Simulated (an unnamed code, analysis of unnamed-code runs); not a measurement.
**AlN (F-43m):N_i (4-fold void), thermodynamic levels from a 54-atom cell**

Wanted: the transition levels of a self-interstitial in AlN (F-43m), from a cell of 54 host atoms with 1 N put in.

Method: place-levels on PBE runs: charge-transition levels and formation energies with image-charge correction and potential alignment at the atomic sites; PAW set soft_1, in the unnamed code.

### Step 1. The structure

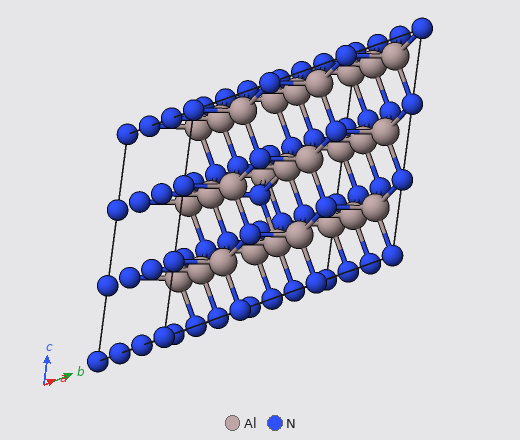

Start, viewed slightly off an axis; aluminium light grey, nitrogen blue. Bonds to atoms that aren't drawn are left out. Some periodic images of atoms are drawn too.

The cell holds 55 atoms: 27 Al and 28 N. Cell: a = 9.339 Å, b = 9.339 Å, c = 9.339 Å, α = 60.0°, β = 60.0°, γ = 60.0°. It derives from AlN (space group F-43m). Nearest the centre at fractional (0.250, 0.917, 0.250): N55 at 0.00 Å, Al21 at 1.91 Å, Al3 at 1.91 Å, Al19 at 1.91 Å, Al33 at 1.91 Å, N20 at 2.20 Å, N4 at 2.20 Å, N2 at 2.20 Å.

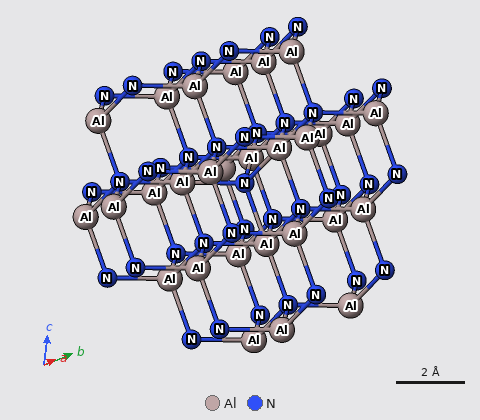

The atoms within 5 Å of the centre.

Coordinates:

```xyz
55
Lattice="0.0000 6.6037 6.6037 6.6037 0.0000 6.6037 6.6037 6.6037 0.0000" Properties=species:S:1:pos:R:3 pbc="T T T"
Al    0.0000    0.0000    0.0000
N     1.1006    1.1006    1.1006
Al    2.2012    2.2012    0.0000
N     3.3019    3.3019    1.1006
Al    4.4025    4.4025    0.0000
N     5.5031    5.5031    1.1006
Al    2.2012    0.0000    2.2012
N     3.3019    1.1006    3.3019
Al    4.4025    2.2012    2.2012
N     5.5031    3.3019    3.3019
Al    6.6037    4.4025    2.2012
N     7.7044    5.5031    3.3019
Al    4.4025    0.0000    4.4025
N     5.5031    1.1006    5.5031
Al    6.6037    2.2012    4.4025
N     7.7044    3.3019    5.5031
Al    8.8050    4.4025    4.4025
N     9.9056    5.5031    5.5031
Al    0.0000    2.2012    2.2012
N     1.1006    3.3019    3.3019
Al    2.2012    4.4025    2.2012
N     3.3019    5.5031    3.3019
Al    4.4025    6.6037    2.2012
N     5.5031    7.7044    3.3019
Al    2.2012    2.2012    4.4025
N     3.3019    3.3019    5.5031
Al    4.4025    4.4025    4.4025
N     5.5031    5.5031    5.5031
Al    6.6037    6.6037    4.4025
N     7.7044    7.7044    5.5031
Al    4.4025    2.2012    6.6037
N     5.5031    3.3019    7.7044
Al    6.6037    4.4025    6.6037
N     7.7044    5.5031    7.7044
Al    8.8050    6.6037    6.6037
N     9.9056    7.7044    7.7044
Al    0.0000    4.4025    4.4025
N     1.1006    5.5031    5.5031
Al    2.2012    6.6037    4.4025
N     3.3019    7.7044    5.5031
Al    4.4025    8.8050    4.4025
N     5.5031    9.9056    5.5031
Al    2.2012    4.4025    6.6037
N     3.3019    5.5031    7.7044
Al    4.4025    6.6037    6.6037
N     5.5031    7.7044    7.7044
Al    6.6037    8.8050    6.6037
N     7.7044    9.9056    7.7044
Al    4.4025    4.4025    8.8050
N     5.5031    5.5031    9.9056
Al    6.6037    6.6037    8.8050
N     7.7044    7.7044    9.9056
Al    8.8050    8.8050    8.8050
N     9.9056    9.9056    9.9056
N     7.7044    3.3019    7.7044
```

Known beforehand: the electronic dielectric constant, 4.64, and the static one, 8.51, computed on the host (DFPT, PBEsol, on the r2SCAN cell), and a cell off the functional's own equilibrium shifts the ionic part.

The cell's shortest repeat is 9.3 Å.

### Step 2. What was run first

Levels follow from differences of total energies between charge states, each relaxed by itself.

Random displacements of about 0.05 Å break the site symmetry at the start, so that the relaxation can reach a distorted minimum if there is one. Forces are taken at the zone centre alone. The cell holds 1 electron more than the neutral one, with a uniform background that keeps it neutral on the whole.

The sampling was tested on the host first: at the k-points planned (1x1x1 Gamma-centred) its energy lies 0.099 eV an atom from the dense-mesh value, so the final energies take a denser sampling.

One state's input; the others differ in charge, spin, start and seed, and in occupations where the table says so.

qm1.relax_smeared/input.yaml reads:

```yaml
crystal:
  lattice:
    - [0.0, 2.20124979, 2.20124979]
    - [2.20124979, 0.0, 2.20124979]
    - [2.20124979, 2.20124979, 0.0]
  atoms:
    - { symbol: Al, position: [0.0, 0.0, 0.0] }
    - { symbol: "N", position: [0.25, 0.25, 0.25] }
  supercell: [3, 3, 3]
  defects: [{ interstitial: { symbol: "N", position: [0.25, 0.916667, 0.25] } }]
total_charge: -1
basis:
  ecutwfc: 420
  xc_grid: 2
hamiltonian:
  xc: pbe
  pseudopotentials: { kind: paw, paw: { folder: soft_1 } }
kpoints:
  mp_grid: { grid: [1, 1, 1] }
scf:
  occupations: { method: fermi_dirac, width: 0.01 }
  max_iter: 80
output:
  forces: true
  charged_corrections: { epsilon: 4.64, static_epsilon: 8.51 }
relax:
  f_tol: 0.01
  max_steps: 80
  random_displacement: { amplitude: 0.05, seed: 5401 }
checkpoint:
  write: "../qm1.relax_smeared.run"
  compress: false
  write_wavefunctions: true
  write_every: 100000
```

The run is started by

```bash
$ dft run input.yaml --threads 4 --pin off --max-ram 7536MiB --backend cpu --events-out ev --progress --plain --runs-dir out
```

The relaxed structure is kept and the sampling changed to a 2×2×2 shifted mesh.

The run of this state that the levels use, under PBE:

qm1.point/input.yaml reads:

```yaml
crystal:
  checkpoint: "../qm1.relax_smeared.run"
  host: checkpoint
total_charge: -1
basis:
  ecutwfc: 420
  xc_grid: 2
hamiltonian:
  xc: pbe
  pseudopotentials: { kind: paw, paw: { folder: soft_1 } }
kpoints:
  mp_grid: { grid: [2, 2, 2], shift: [0.5, 0.5, 0.5] }
scf:
  occupations: { method: fermi_dirac, width: 0.01 }
  max_iter: 80
output:
  forces: true
  eigenvalues: true
  charged_corrections:
    epsilon: 4.64
    static_epsilon: 8.51
    defect_position: [0.25, 0.916667, 0.25]
  eigenstates: { localisation: true }
  populations: true
  band_densities: [{ bands: [v1, v1] }, { bands: [c1, c1] }]
  write_density: true
  write_potential: true
  volumetric_format: npy
checkpoint:
  read: "../qm1.relax_smeared.run"
  write: "../qm1.point.run"
  compress: false
  write_wavefunctions: false
  write_every: 100000
```

Relaxations under PBE at the zone centre alone; times on 4 threads of Arm Neoverse V1, shared host:

| charge | moment (μB) | occupations | outcome | steps | largest displacement against the far atoms (Å) | time |
| --- | --- | --- | --- | --- | --- | --- |
| −1 | 0 | fermi-dirac | converged | 29 | 1.77 | 68 s |
| −1 | 2 | fermi-dirac | converged | 12 | 0.26 | 54 s |
| 0 | 1 | fermi-dirac | converged | 7 | 0.12 | 49 s |

Single points under PBE at a 2×2×2 shifted mesh; times on 4 threads of Arm Neoverse V1, shared host:

| charge | moment (μB) | occupations | outcome | time |
| --- | --- | --- | --- | --- |
| −1 | 0 | fermi-dirac | converged | 35 s |
| −1 | 2 | fermi-dirac | converged | 70 s |
| 0 | 1 | fermi-dirac | converged | 73 s |

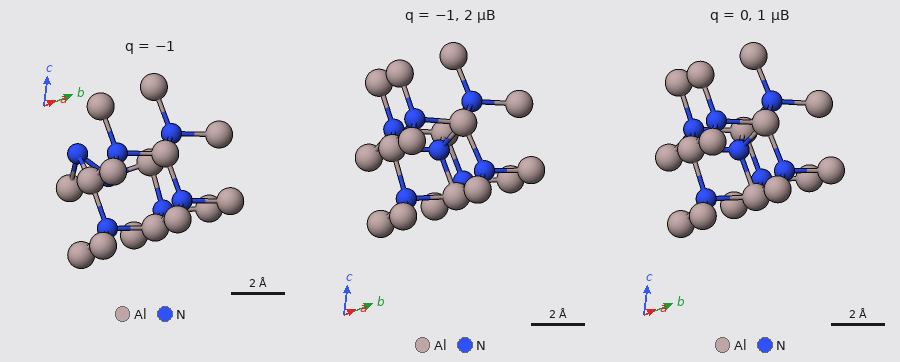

The structures near the centre after relaxation with PBE, by charge.

Distances (Å) from N55 to the nearest atoms after relaxation with PBE:

```
charge  moment (μB)       1.       2.       3.       4.      5.      6.
    −1            0   N 1.49  Al 1.75  Al 1.91  Al 1.91  N 2.49  N 2.72
    −1            2  Al 1.87  Al 1.87  Al 1.87  Al 1.87  N 2.29  N 2.29
     0            1  Al 1.91  Al 1.91  Al 1.91  Al 1.91  N 2.31  N 2.32
```

### Step 3. place-levels, PBE

A charged cell interacts with its images and the background, and its potential has another zero than the host's. place-levels removes the first by a point-charge model, screened by the static dielectric constant since the ions have relaxed around the charge, and the second by comparing potentials at atoms far from the defect.

The host is a run of the defect-free crystal in the same cutoffs, grids and k-points, so that basis and sampling errors cancel in part in the differences. Its band edges come from a run of the primitive cell that searches the zone for them. Chemical potentials are energies per atom of N (N2 molecule), run with the same functional and cutoff.

levels.point.yaml reads:

```yaml
host:
  run: host.point.run
  levels_from: { run: edges.point.run }
states: [qm1.point.run, qm1_M2.point.run, q0_M1.point.run]
geometry_from:
  qm1.point.run: qm1.relax_smeared.run
  qm1_M2.point.run: qm1_M2.relax_smeared.run
  q0_M1.point.run: q0_M1.relax_smeared.run
chemical_potentials:
  "N":
    energy: -384.01636
    dataset: "<sha256 of the dataset>"
epsilon: 4.64
static_epsilon: 8.51
vertical:
  - { from: qm1.point.run, to: qm1.point_neutral.run }
  - { from: qm1_M2.point.run, to: qm1_M2.point_neutral.run }
```

The run is started by

```bash
$ dft place-levels levels.point.yaml -- --threads 4 --pin off --max-ram 7536MiB
```

Numbers of over 12 decimals in the logs are rounded to 6 here.

Log:

```text
[... repeated set-up lines and file paths are left out, and long positions are rounded to six places ...]
(0/-1) 0.186 eV beneath the valence edge, in the valence band
formation energy of charge 0: +7.549 eV with the Fermi level at the valence edge
formation energy of charge -1: +7.363 eV with the Fermi level at the valence edge
vertical -1 to 0: no energy, since no alignment is typed
  the change from vertical[0].from (qm1.point.run) to vertical[0].to (qm1.point_neutral.run): by its potential at epsilon 4.64 it stands at 0.102 0.730 0.390, with an rms radius of about 1.5 Å (0.6 1.0 1.0 Å across the planes of the cell's vectors); [...]
vertical -1 to 0: no energy, since no alignment is typed
  the change from vertical[1].from (qm1_M2.point.run) to vertical[1].to (qm1_M2.point_neutral.run): by its spins about the atoms it stands at 0.254 0.923 0.254, with an rms radius of about 2.3 Å (1.4 1.3 1.4 Å across the planes of the cell's vectors); [...]
  edges by pbe of host.levels_from (edges.point.run), its mesh sampled to repeats of 34.24 Å (the valence edge +0.036 eV and the conduction edge -0.398 eV from those of the host's own run), gap 3.311 eV; the host is sampled to repeats of 18.68 Å
  the defect's cells are sampled to repeats of 18.68 Å, like sampling
  charge 0: +0.000 eV for its dipole among its images, +0.000 omitted
  charge -1: -25323.7870 eV with its correction of +0.118 eV, at epsilon 8.51, aligned at sites: +0.1754 eV, mean over 24 atomic sites at or beyond 4.67 Å from the defect at [0.2500, 0.9167, 0.2500], with +0.000000 for the charge's moments and without [...]
  charge -1: states[1] (qm1_M2.point.run) stands 1.756 eV higher, with a moment of 2.00 μB against 0.00
  of states[0] (qm1.point.run): how wide its charge is, is not read beside other atoms or cores, and a band state would take no correction. [...]
  of states[1] (qm1_M2.point.run): it parts from the run at its places by a charge that spreads by about 1.4 Å along one vector (1.3 Å or more is wide), by the spins about the atoms, where the cell does not tell a trapped carrier from a band state. [...]
  of vertical[1].from (qm1_M2.point.run): it parts from the run at its places by a charge that spreads by about 1.4 Å along one vector (1.3 Å or more is wide), by the spins about the atoms, where the cell does not tell a trapped carrier from a band state. [...]
  vertical[1].to (qm1_M2.point_neutral.run): levels filled in part (TS 0.002 eV): its energy is of no whole electron's
  of vertical[1].to (qm1_M2.point_neutral.run): it set out from the moments of a save, which an earlier run chose (saved_moments_taken)
```

It took 0.39 s on 4 threads of Arm Neoverse V1, shared host.

Levels between the charges placed, in eV above the valence top:

|  | gap (eV) | (0/−1) |
| --- | --- | --- |
| PBE | 3.31 | -0.19 |

Corrections by state:

```
charge  moment (μB)  image terms and alignment (eV)  band filling (eV)  ε used  over the lowest of its charge, as the program ranks them, band filling apart (eV)
     0          1.0                           0.000                  -       -                                                                              0.000
    −1          0.0                           0.118                  -    8.51                                                                              0.000
    −1          2.0                           0.146                  -    8.51                                                                              1.756
```

The charged structures listed were also run neutral, and place-levels reads from each pair, by the potential or the spins, how wide the charge is by which they differ; that can be the carrier of either run.

```
charge  rms radius (Å)  spread where it is widest against the cell (Å)  wide from (Å)  reading
    −1             1.5                                            1.00           1.32   narrow
```

The neutral runs of these pairs need not share the spin of the lowest neutral state, and very wide values only mean spread over the cell.

From the program's caveats on the states, each cut to its opening words:

- charge −1: how wide its charge is, is not read beside other atoms or cores, and a band state would take no correction
- charge −1: the far atoms show a dipole or second moment of the defect's charge, for which the correction takes or leaves out 0.479 eV: further moments aren't read, and [...]
- charge −1 (2 μB): it parts from the run at its places by a charge that spreads by about 1.4 Å along one vector (1.3 Å or more is wide), by the spins about the atoms, where the [...]
- charge −1 (2 μB): its alignment with the host at atomic sites is doubtful: the mean over the far sites moves by +0.0508 eV from their farther parts to their nearer, more than [...]

The host's formation energy from the elements is -1.346 eV per atom; it sets how far the chemical potentials can move.

Limit set by the element alone; other compounds of these elements are not counted. Chemical potentials from the elements' reference states: Al 0.00 eV, N -2.69 eV. Formation energy by charge state (Al-rich; gap 3.31 eV):

| charge | at valence top (eV) | at conduction bottom (eV) | correction included (eV) |
| --- | --- | --- | --- |
| 0 | 10.24 | 10.24 | 0.00 |
| −1 | 10.05 | 6.74 | 0.12 |

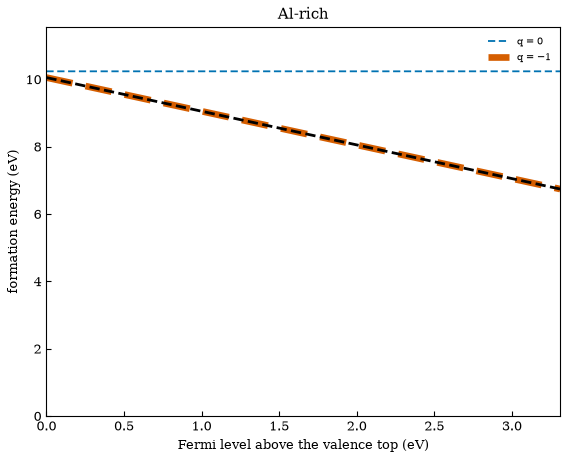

Formation energy against Fermi level; the thick line follows the lowest charge state.

Limit set by the element alone; other compounds of these elements are not counted. Chemical potentials from the elements' reference states: N 0.00 eV, Al -2.69 eV. Formation energies (N-rich), with the Fermi level at the valence top and at the conduction bottom (gap 3.31 eV):

```csv
charge,at valence top (eV),at conduction bottom (eV),correction included (eV)
0,7.55,7.55,0.00
−1,7.36,4.05,0.12
```

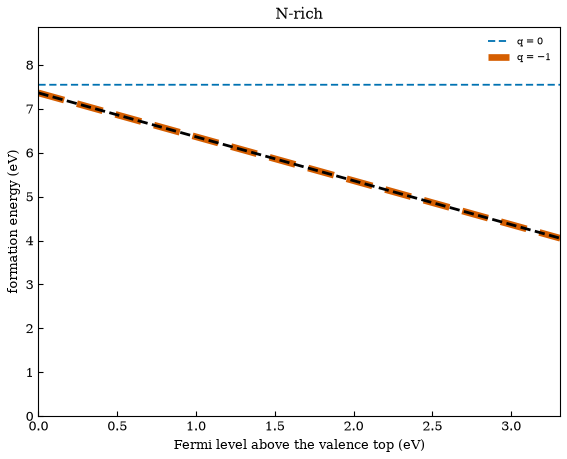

Formation energy against Fermi level; the thick line follows the lowest charge state.

The charge transition levels (eV, zero at the valence-band top of the host):

|  | conduction bottom | valence top |
| --- | --- | --- |
| N_i (4-fold void) | 3.31 | 0.00 |

|  | level | energy (eV) |
| --- | --- | --- |
| N_i (4-fold void) | (0/−1) | -0.19 |

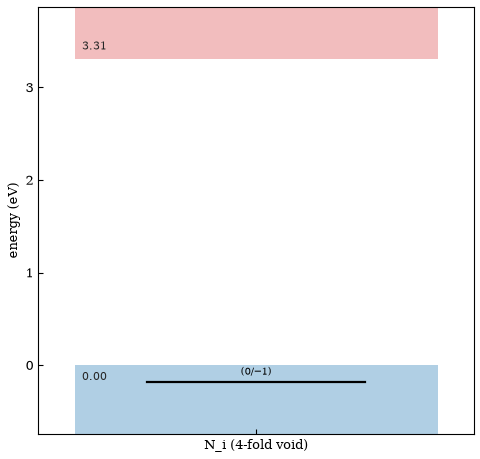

Charge transition levels. Shaded: valence and conduction bands.

### Step 4. Results

```yaml
gap_of_the_host: 3.31 eV (PBE)
level_0_minus_1: 0.19 eV below the valence top
lowest_of_the_charges_placed_just_above_the_valence_top_0p02_ev: −1
lowest_of_the_charges_placed_just_below_the_conduction_bottom_0p02_ev: −1
lowest_formation_energy_at_mid_gap_of_the_charges_run_al_rich: 8.40 eV
lowest_formation_energy_at_mid_gap_of_the_charges_run_n_rich: 5.71 eV
standing_of_these_levels: doubtful, see below
```

**Reading.** Of the charges placed (−1 and 0), −1 is the lowest from 0.02 eV above the valence top to 0.02 eV below the conduction bottom, a gap of 3.31 eV. A neutral run at a charged structure lies 1.82 eV below the neutral state placed. Unless it holds a band carrier, charge 0 isn't at its lowest here, and with that energy the steps would read (0/−1) 1.63 eV, which can change which charges are lowest. Charges above 0 and below −1 were not placed, so these runs say nothing of levels that involve them. States placed: 0 at 1 μB; −1 at 0 μB and 2 μB. Other spin states or structures, where not listed, weren't placed. At charge −1 the atom put in ends up to 1.7 Å from its starting place, so the name tells the start alone and the levels can join different sites. The program doubts the alignment of potentials for at least one state, a sign that the cell is small. Limits: PBE makes the gap too small and tends to spread out bound carriers; where a gas molecule sets a chemical potential or the host's formation energy, its binding is uncorrected; force components of up to 0.12 eV/Å remain in a run at the final settings.

[Logs are printed without paths, hosts, clocks, repeated set-up lines and the standing remarks that a program may print on its own settings, such as how far it seeks lower states.]

[Hosts, paths, dates, database ids (printed as entryN), source tags and the programs' standing remarks are cut or masked in the printed files.]

[Where a table of states has a column of steps, it counts the stored structures, which are thinned; the runs took as many ionic steps or more.]

[A defect's name tells the site on which it was built; relaxed atoms can leave that site.]

[For some hosts the program warned that the k-mesh of the response run may be too coarse for force constants and the static dielectric constant; such warnings are not shown here.]
